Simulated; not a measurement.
# MoSe2 (P6_3/mmc): zone-centre modes under pressure

Wanted: Grüneisen parameters and pressure coefficients of the modes of MoSe2 (P6_3/mmc).

Main program and level: unnamed code; DFT LDA, scalar-relativistic, plane waves, PAW; PAW set soft_1.

The experiments to compare with:

“Raman Scattering with infrared excitation resonant with MoSe2 indirect band gap” (2022, arxiv:2208.02505) reports for MoSe2, 2H, by Raman scattering (commercial single crystal, 300 K): Raman mode (A1g) 243.5 cm⁻¹; Raman mode (E2g(1)) 285 cm⁻¹.

This is a report of a sequence of runs, with most program output left out.

The database entry behind the starting cell has ideal inner coordinates that were not refined, so it need not match the best structure at ambient conditions.

## 1. The starting structure

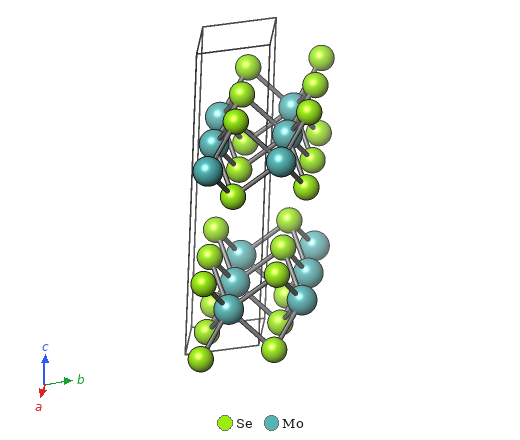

The starting structure, seen slightly off an axis (selenium green, molybdenum teal). 3×2×1 cells are drawn.

## 2. Bringing the structure to rest

Harmonic phonons are second derivatives at a point where the forces vanish, and they are wanted at zero stress, so atoms and cell are relaxed first.

Input file input.yaml:

```yaml
crystal:
  lattice:
    - [3.288, 0.0, 0.0]
    - [-1.644, 2.8474915276, 0.0]
    - [0.0, 0.0, 12.9]
  atoms:
    - { symbol: Se, position: [0.33333333, 0.66666667, 0.625] }
    - { symbol: Se, position: [0.66666667, 0.33333333, 0.125] }
    - { symbol: Se, position: [0.33333333, 0.66666667, 0.875] }
    - { symbol: Se, position: [0.66666667, 0.33333333, 0.375] }
    - { symbol: Mo, position: [0.33333333, 0.66666667, 0.25] }
    - { symbol: Mo, position: [0.66666667, 0.33333333, 0.75] }
kpoints:
  mp_grid: { grid: [9, 9, 2] }
hamiltonian:
  xc: lda
  pseudopotentials: { kind: paw, paw: { folder: soft_1 }, xc_functional: pbe }
scf:
  occupations: { method: gaussian, width: 0.02 }
output:
  forces: true
  stress: true
  eigenvalues: true
  write_density: true
  write_potential: true
  elf: true
  volumetric_format: npy
relax:
  adjacent_minimum: "off"
  f_tol: 0.005
  max_steps: 80
  cell: { stress_tol: 0.05 }
```

Launch:

```
$ dft run input.yaml --threads 8 --pin off --max-ram 16384MiB --backend cpu --events-out ev --progress --plain --runs-dir out
```

It took 11 s on 8 threads of Arm Neoverse V1, shared host; peak memory 0.69 GiB; 73 s of CPU time.

Step by step:

| step | energy less that of the first step (eV) | largest force component (eV/Å) | pressure (GPa) | volume (Å³) |
| --- | --- | --- | --- | --- |
| 1 | 0.0000 | 0.5783 | 0.56 | 120.78 |
| 2 | 0.3183 | 0.9923 | 2.83 | 106.85 |
| 3 | -0.0584 | 0.2097 | -1.88 | 118.05 |
| 4 | -0.0679 | 0.0135 | 0.26 | 116.24 |
| 5 | -0.0682 | 0.0007 | 0.00 | 116.40 |
| 6* | -0.0675 | 0.0005 | 0.00 | 116.40 |

Relaxation steps marked * repeat the geometry before them on a plane-wave basis chosen anew for their cell, so energy and pressure can jump there. Relaxation step 2 was tried and not accepted.

Forces are held to the 24 operations that the run works with; a distortion that breaks them can't arise in this run.

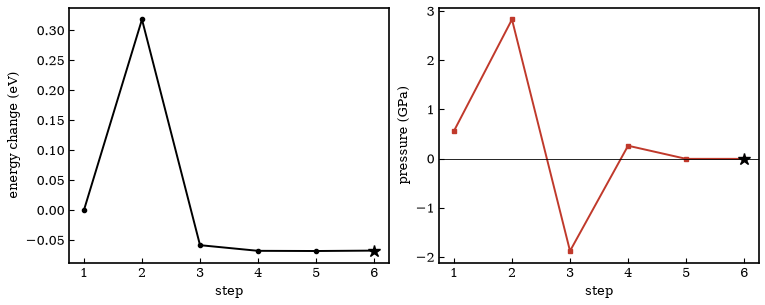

Energy and pressure along the relaxation. Stars mark steps on a basis chosen anew.

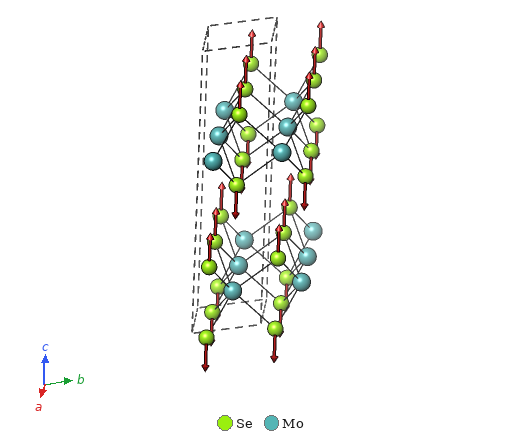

Displacements in the relaxation, exaggerated, measured against the changing cell; the longest in the cell stands for 0.06 Å. 3×2×1 cells are drawn.

| conventional cell, symmetrised | before | after | change |
| --- | --- | --- | --- |
| a (Å) | 3.288 | 3.248 | -1.2 % |
| b (Å) | 3.288 | 3.248 | -1.2 % |
| c (Å) | 12.900 | 12.738 | -1.3 % |
| volume (Å³/atom) | 20.13 | 19.40 | -3.6 % |

The atoms that moved most (Å, as changes of fractional coordinates times the final cell):

| atom | dx | dy | dz | length |
| --- | --- | --- | --- | --- |
| Se1 | 0.000 | 0.000 | -0.065 | 0.065 |
| Se4 | 0.000 | 0.000 | 0.065 | 0.065 |
| Se2 | 0.000 | 0.000 | -0.065 | 0.065 |
| Se3 | 0.000 | 0.000 | 0.065 | 0.065 |

The relaxed structure:

```xyz
6
Lattice="3.2483 0.0000 0.0000 -1.6241 2.8131 0.0000 0.0000 0.0000 12.7382" Properties=species:S:1:pos:R:3 pbc="T T T"
Se    0.0000    1.8754    7.8964
Se    1.6241    0.9377    1.5273
Se    0.0000    1.8754   11.2109
Se    1.6241    0.9377    4.8418
Mo    0.0000    1.8754    3.1846
Mo    1.6241    0.9377    9.5537
```

Numbers from this step:

| Item | Value |
| --- | --- |
| pressure | -0.004379 GPa |
| gap on the k-mesh | 0.8406 eV |
| volume per atom | 19.40 Å³ |

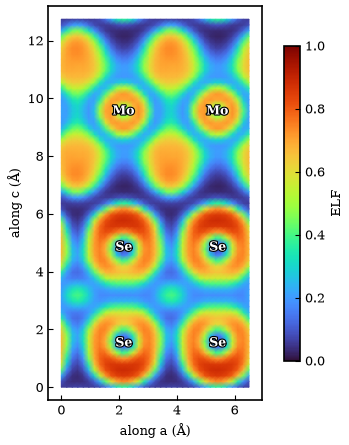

ELF in the ac plane at fractional y = 0.333, with atoms of Se and Mo within 0.2 Å of it. It is the smooth field of the valence electrons, not physical close to the nuclei.

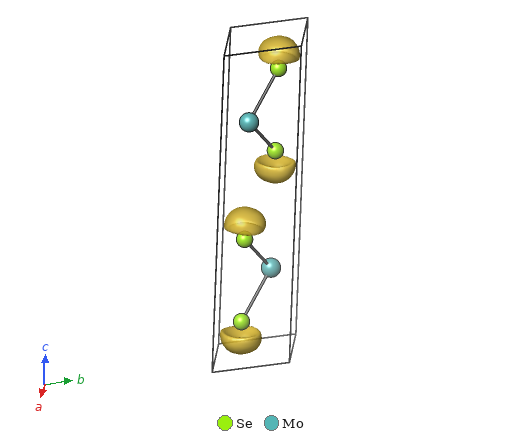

Surface of ELF = 0.8.

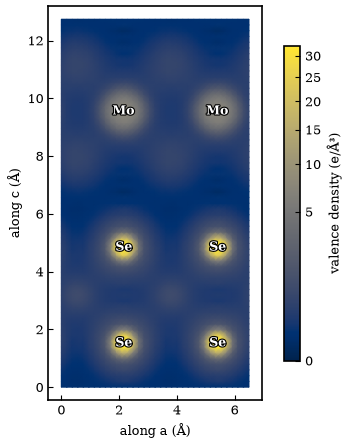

Valence density in the ac plane at fractional y = 0.333, with atoms of Se and Mo within 0.2 Å of it. It is the smooth field of the valence electrons, not physical close to the nuclei. The colour scale is stretched toward low values.

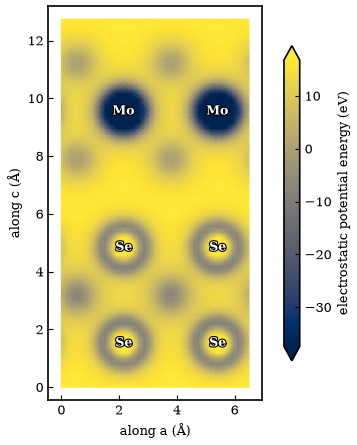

Electrostatic potential energy in the ac plane at fractional y = 0.333, with atoms of Se and Mo within 0.2 Å of it. With pseudopotentials it is smooth inside the atoms' cores, unlike the true potential.

In this step the volume went from 20.13 to 19.40 Å³/atom.

## 3. Tight relaxation

A first tight relaxation and response on 9×9×2 k points, not shown, drew a warning on the mesh, so the tight relaxation is repeated on 12×12×3 points.

Input file input.yaml:

```yaml
crystal:
  lattice:
    - [3.2481581261, 0.0, 0.0]
    - [-1.624079063, 2.8129874527, 0.0]
    - [0.0, 0.0, 12.7421834278]
  atoms:
    - { symbol: Se, position: [0.3333333333, 0.6666666667, 0.6199373608] }
    - { symbol: Se, position: [0.6666666667, 0.3333333333, 0.1199373608] }
    - { symbol: Se, position: [0.3333333333, 0.6666666667, 0.8800626392] }
    - { symbol: Se, position: [0.6666666667, 0.3333333333, 0.3800626392] }
    - { symbol: Mo, position: [0.3333333333, 0.6666666667, 0.25] }
    - { symbol: Mo, position: [0.6666666667, 0.3333333333, 0.75] }
kpoints:
  mp_grid: { grid: [12, 12, 3] }
hamiltonian:
  xc: lda
  pseudopotentials: { kind: paw, paw: { folder: soft_1 }, xc_functional: pbe }
scf:
  occupations: { method: fixed }
output:
  forces: true
  stress: true
  eigenvalues: true
relax:
  adjacent_minimum: "off"
  f_tol: 0.001
  max_steps: 60
  cell: { stress_tol: 0.01 }
```

Elapsed: 4.7 s, on 8 threads; peak memory 0.71 GiB.

Little changed from the start: no atom moved by 0.005 Å and no cell edge by 0.1 %.

This step gave:

- pressure: -0.005779 GPa
- gap on the k-mesh: 0.7595 eV

The largest force component left is 0.62 meV/Å and the pressure is -0.006 GPa, within the tolerances set. The cell now holds 19.40 Å³/atom.

## 4. Modes at rest

The modes at rest are the reference of the series, and the response to a field gives the dielectric tensor and the Born charges.

Changes to input.yaml since step 3:

```diff
@@ -20,9 +20,7 @@
 output:
-  forces: true
-  stress: true
   eigenvalues: true
-relax:
-  adjacent_minimum: "off"
-  f_tol: 0.001
-  max_steps: 60
-  cell: { stress_tol: 0.01 }
+phonons:
+  method: dfpt
+  dielectric: true
+  rigid_motions: translations
+  raman: true
```

Run time: 19 min. Hardware: 8 threads; peak memory 4.2 GiB.

This step gave:

```yaml
sum_rule_residual_before_enforcement: 2.55e-4 eV/Å²
miss_of_the_charge_sum_rule: 0.01988 e
estimated_error_of_the_dielectric_tensor: 0.09782
estimated_error_of_the_born_charges: 0.02354 e
point_group: 6/mmm
highest_optical_mode_at_the_zone_centre_no_lo_to_term: 356.7 cm⁻¹
lowest_optical_zone_centre_mode: 28.61 cm⁻¹
mean_high_frequency_dielectric_constant: 14.10
largest_born_charge_third_of_the_trace: -1.636 e
mean_static_dielectric_constant: 14.55
top_of_the_zone_centre_spectrum_with_the_field: 356.7 cm⁻¹
```

Without the LO-TO term. Patterns of degenerate modes are one choice out of their space. The modes at Γ (shares of kinetic energy by element, %):

| mode | frequency (cm⁻¹) | symmetry | Se % | Mo % |
| --- | --- | --- | --- | --- |
| 1 | 0.0 | acoustic | 62 | 38 |
| 2 | 0.0 | acoustic | 62 | 38 |
| 3 | 0.0 | acoustic | 62 | 38 |
| 4 | 28.6 | E2g | 62 | 38 |
| 5 | 28.6 | E2g | 62 | 38 |
| 6 | 44.6 | B1g | 62 | 38 |
| 7 | 169.5 | E2u | 100 | 0 |
| 8 | 169.5 | E2u | 100 | 0 |
| 9 | 171.2 | E1g | 100 | 0 |
| 10 | 171.2 | E1g | 100 | 0 |
| 11 | 243.3 | B2u | 100 | 0 |
| 12 | 246.4 | A1g | 100 | 0 |
| 13 | 289.3 | E2g | 38 | 62 |
| 14 | 289.3 | E2g | 38 | 62 |
| 15 | 289.5 | E1u | 38 | 62 |
| 16 | 289.5 | E1u | 38 | 62 |
| 17 | 353.2 | A2u | 38 | 62 |
| 18 | 356.7 | B1g | 38 | 62 |

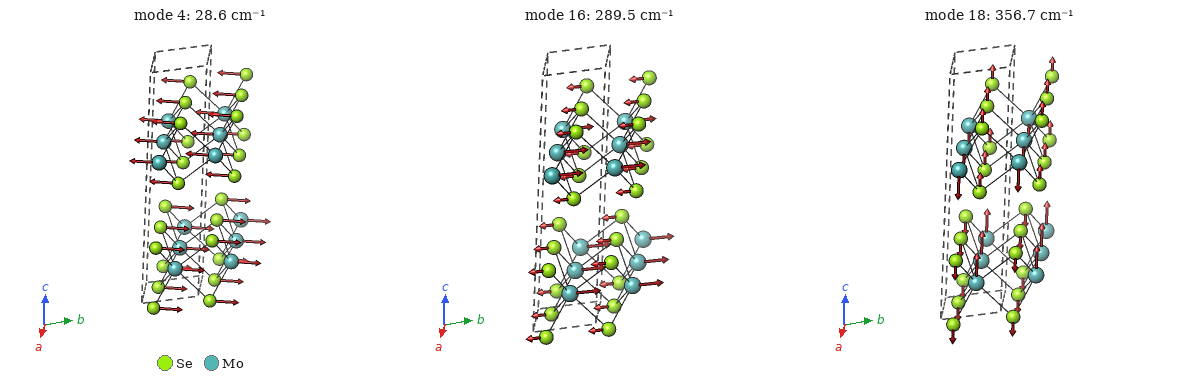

Displacement patterns of modes 4, 16 and 18 at Γ; arrows are exaggerated. 3×2×1 cells are drawn.

Optical modes at the zone centre, without and with the macroscopic field of the longitudinal modes; each column is sorted by frequency, so a row need not hold one and the same mode. Modes with and without the field, by row:

| rank among optical modes | no field (cm⁻¹) | q along (1, 0, 0) (cm⁻¹) | q along (0, 0, 1) (cm⁻¹) |
| --- | --- | --- | --- |
| 1 | 28.6 | 28.6 | 28.6 |
| 2 | 28.6 | 28.6 | 28.6 |
| 3 | 44.6 | 44.6 | 44.6 |
| 4 | 169.5 | 169.5 | 169.5 |
| 5 | 169.5 | 169.5 | 169.5 |
| 6 | 171.2 | 171.2 | 171.2 |
| 7 | 171.2 | 171.2 | 171.2 |
| 8 | 243.3 | 243.3 | 243.3 |
| 9 | 246.4 | 246.4 | 246.4 |
| 10 | 289.3 | 289.3 | 289.3 |
| 11 | 289.3 | 289.3 | 289.3 |
| 12 | 289.5 | 289.5 | 289.5 |
| 13 | 289.5 | 294.6 | 289.5 |
| 14 | 353.2 | 353.2 | 356.2 |
| 15 | 356.7 | 356.7 | 356.7 |

Born charge (rows field, columns displacement) (e), principal values of the symmetric part by kind of site:

| atom | atoms with these values | low | middle | high | mean |
| --- | --- | --- | --- | --- | --- |
| Se1 | 4 | 0.58 | 0.94 | 0.94 | 0.82 |
| Mo5 | 2 | -1.87 | -1.87 | -1.16 | -1.64 |

In full for Se1:

```
0.94 0.00 0.00
0.00 0.94 0.00
0.00 0.00 0.58
```

High-frequency dielectric tensor:

```
16.75  0.00  0.00
 0.00 16.75  0.00
 0.00  0.00  8.80
```

Static dielectric tensor (ions relaxed, fixed cell):

```
17.34  0.00  0.00
 0.00 17.34  0.00
 0.00  0.00  8.95
```

Transverse modes. Lines of the infrared spectrum (strongest = 100):

| position (cm⁻¹) | relative intensity |
| --- | --- |
| 29 | 0.0 |
| 45 | 0.0 |
| 170 | 0.0 |
| 171 | 0.0 |
| 243 | 0.0 |
| 246 | 0.0 |
| 289 | 0.0 |
| 290 | 100 |
| 353 | 19 |
| 357 | 0.0 |

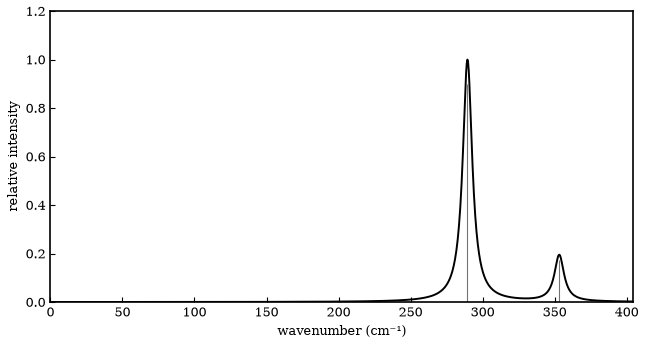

The infrared spectrum, broadened with Lorentzians of width 8 cm⁻¹; bars mark the lines.

Activity x (w_L - w)^4 (n + 1)/w, 532 nm, 300 K; the tensors are static ones, while 532 nm light lies above the computed direct gap, where resonance would change the heights; modes without the macroscopic field alone. Raman lines, with heights relative to the strongest:

| position (cm⁻¹) | relative intensity |
| --- | --- |
| 29 | 16 |
| 45 | 0.0 |
| 170 | 0.0 |
| 171 | 0.2 |
| 243 | 0.0 |
| 246 | 100 |
| 289 | 8.7 |
| 290 | 0.0 |
| 353 | 0.0 |
| 357 | 0.0 |

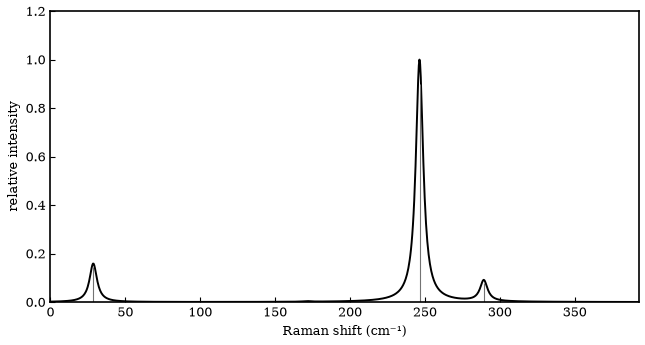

The Raman spectrum, broadened with Lorentzians of width 6 cm⁻¹; bars mark the lines.

Before it was imposed, the acoustic sum rule was missed by 2.6e-4 eV/Å² and the charge sum rule by 0.020 e. Small misses are needed for a sound result but don't prove that mesh and cutoff are converged. The lowest optical mode is real, 28.6 cm⁻¹.

## 5. A member of the series: 1.06 times the volume at rest

The cell is set to 1.06 times the volume at rest, and shape and atoms relax at that volume.

Input file input.yaml:

```yaml
crystal:
  lattice:
    - [3.2820170485, 0.0, 0.0]
    - [-1.6410085243, 2.8423101397, 0.0]
    - [0.0, 0.0, 13.2294679689]
  atoms:
    - { symbol: Se, position: [0.3333333333, 0.6666666667, 0.6240936256] }
    - { symbol: Se, position: [0.6666666667, 0.3333333333, 0.1240936256] }
    - { symbol: Se, position: [0.3333333333, 0.6666666667, 0.8759063744] }
    - { symbol: Se, position: [0.6666666667, 0.3333333333, 0.3759063744] }
    - { symbol: Mo, position: [0.3333333333, 0.6666666667, 0.25] }
    - { symbol: Mo, position: [0.6666666667, 0.3333333333, 0.75] }
kpoints:
  mp_grid: { grid: [12, 12, 3] }
hamiltonian:
  xc: lda
  pseudopotentials: { kind: paw, paw: { folder: soft_1 }, xc_functional: pbe }
scf:
  occupations: { method: gaussian, width: 0.02 }
output:
  forces: true
  stress: true
  eigenvalues: true
relax:
  adjacent_minimum: "off"
  f_tol: 0.001
  max_steps: 60
  cell: { stress_tol: 0.01, fix: [volume] }
```

Run time: 12 s. Hardware: 8 threads; peak memory 0.74 GiB.

The steps of the relaxation:

| step | energy less that of the first step (eV) | largest force component (eV/Å) | pressure (GPa) | volume (Å³) |
| --- | --- | --- | --- | --- |
| 1 | 0.0000 | 0.2945 | -3.62 | 123.41 |
| 2 | -0.0062 | 0.2858 | 0.02 | 123.41 |
| 3 | -0.0152 | 0.0327 | -1.48 | 123.41 |
| 4 | -0.0156 | 0.0007 | -1.54 | 123.41 |
| 5 | -0.0156 | 0.0002 | -1.49 | 123.41 |
| 6* | -0.0156 | 0.0002 | -1.49 | 123.41 |

Relaxation steps marked * repeat the geometry before them on a plane-wave basis chosen anew for their cell, so energy and pressure can jump there.

Forces are held to the 24 operations that the run works with; a distortion that breaks them can't arise in this run.

| conventional cell, symmetrised | before | after | change |
| --- | --- | --- | --- |
| a (Å) | 3.282 | 3.265 | -0.5 % |
| b (Å) | 3.282 | 3.265 | -0.5 % |
| c (Å) | 13.229 | 13.372 | +1.1 % |
| volume (Å³/atom) | 20.57 | 20.57 | -0.0 % |

The atoms that moved most (Å, as changes of fractional coordinates times the final cell):

| atom | dx | dy | dz | length |
| --- | --- | --- | --- | --- |
| Se3 | 0.000 | 0.000 | -0.029 | 0.029 |
| Se1 | 0.000 | 0.000 | 0.029 | 0.029 |
| Se4 | 0.000 | 0.000 | -0.029 | 0.029 |
| Se2 | 0.000 | 0.000 | 0.029 | 0.029 |

Numbers from this step:

```
pressure          : -1.490 GPa
gap on the k-mesh : 0.9998 eV
volume per atom   : 20.57 Å³
```

The largest force component left is 0.18 meV/Å, at a pressure of -1.49 GPa.

## 6. Zone-centre modes of the member: 1.06 times the volume at rest

The zone-centre modes follow for 1.06 times the volume at rest, with the response to a field.

Input file input.yaml:

```yaml
crystal:
  lattice:
    - [3.2645046624, 0.0, 0.0]
    - [-1.6322523312, 2.8271439684, 0.0]
    - [0.0, 0.0, 13.3717872461]
  atoms:
    - { symbol: Se, position: [0.3333333333, 0.6666666667, 0.6262790888] }
    - { symbol: Se, position: [0.6666666667, 0.3333333333, 0.1262790888] }
    - { symbol: Se, position: [0.3333333333, 0.6666666667, 0.8737209112] }
    - { symbol: Se, position: [0.6666666667, 0.3333333333, 0.3737209112] }
    - { symbol: Mo, position: [0.3333333333, 0.6666666667, 0.25] }
    - { symbol: Mo, position: [0.6666666667, 0.3333333333, 0.75] }
kpoints:
  mp_grid: { grid: [12, 12, 3] }
hamiltonian:
  xc: lda
  pseudopotentials: { kind: paw, paw: { folder: soft_1 }, xc_functional: pbe }
scf:
  occupations: { method: fixed }
output:
  eigenvalues: true
phonons:
  method: dfpt
  dielectric: true
  rigid_motions: translations
```

Wall time 2.6 min (8 threads); peak memory 3.5 GiB.

Numbers from this step:

| Quantity | Value |
| --- | --- |
| sum-rule residual before enforcement | 2.05e-4 eV/Å² |
| miss of the charge sum rule | 0.03334 e |
| estimated error of the dielectric tensor | 0.09403 |
| estimated error of the Born charges | 0.02687 e |
| highest optical mode at the zone centre (no LO-TO term) | 354.4 cm⁻¹ |
| lowest optical zone-centre mode | 18.32 cm⁻¹ |
| mean high-frequency dielectric constant | 12.91 |
| largest Born charge (third of the trace) | -1.534 e |
| mean static dielectric constant | 13.31 |
| top of the zone-centre spectrum with the field | 354.5 cm⁻¹ |

Without the LO-TO term. Patterns of degenerate modes are one choice out of their space. Modes at Γ, with each element's share of the kinetic energy:

| mode | frequency (cm⁻¹) | symmetry | Se % | Mo % |
| --- | --- | --- | --- | --- |
| 1 | 0.0 | acoustic | 62 | 38 |
| 2 | 0.0 | acoustic | 62 | 38 |
| 3 | 0.0 | acoustic | 62 | 38 |
| 4 | 18.3 | E2g | 62 | 38 |
| 5 | 18.3 | E2g | 62 | 38 |
| 6 | 19.5 | B1g | 62 | 38 |
| 7 | 168.5 | E2u | 100 | 0 |
| 8 | 168.5 | E2u | 100 | 0 |
| 9 | 169.1 | E1g | 100 | 0 |
| 10 | 169.1 | E1g | 100 | 0 |
| 11 | 242.1 | A1g | 100 | 0 |
| 12 | 242.2 | B2u | 100 | 0 |
| 13 | 287.8 | not assigned | 38 | 62 |
| 14 | 287.8 | not assigned | 38 | 62 |
| 15 | 287.8 | not assigned | 38 | 62 |
| 16 | 287.8 | not assigned | 38 | 62 |
| 17 | 352.4 | A2u | 38 | 62 |
| 18 | 354.4 | B1g | 38 | 62 |

Transverse modes. Lines of the infrared spectrum (strongest = 100):

| position (cm⁻¹) | lines merged | relative intensity |
| --- | --- | --- |
| 18 | 1 | 0.0 |
| 20 | 1 | 0.0 |
| 168 | 1 | 0.0 |
| 169 | 1 | 0.0 |
| 242 | 2 | 0.0 |
| 288 | 2 | 100 |
| 352 | 1 | 11 |
| 354 | 1 | 0.0 |

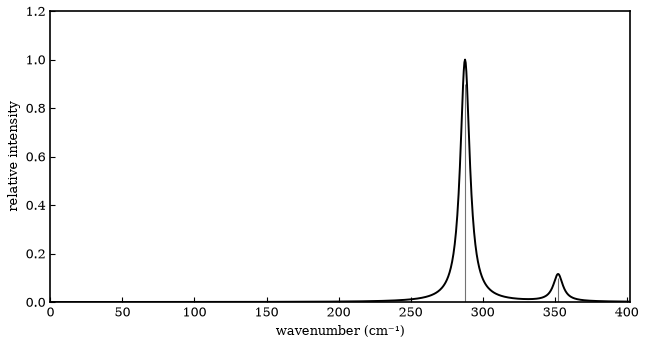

The infrared spectrum, broadened with Lorentzians of width 8 cm⁻¹; bars mark the lines.

Without the LO-TO term the lowest optical mode is real, 18.3 cm⁻¹, and the highest lies at 354.4 cm⁻¹.

Between step 4 and this run (volume ratio 1.06) the value for the mean high-frequency dielectric constant moves from 14.1 to 12.9 (-8 %).

(Continued in part 2 of 2.)

[Logs are printed without paths, hosts, clocks, repeated set-up lines and the standing remarks that a program may print on its own settings, such as how far it seeks lower states.]

[Hosts, paths, dates, database ids (printed as entryN), source tags and the programs' standing remarks are cut or masked in the printed files.]
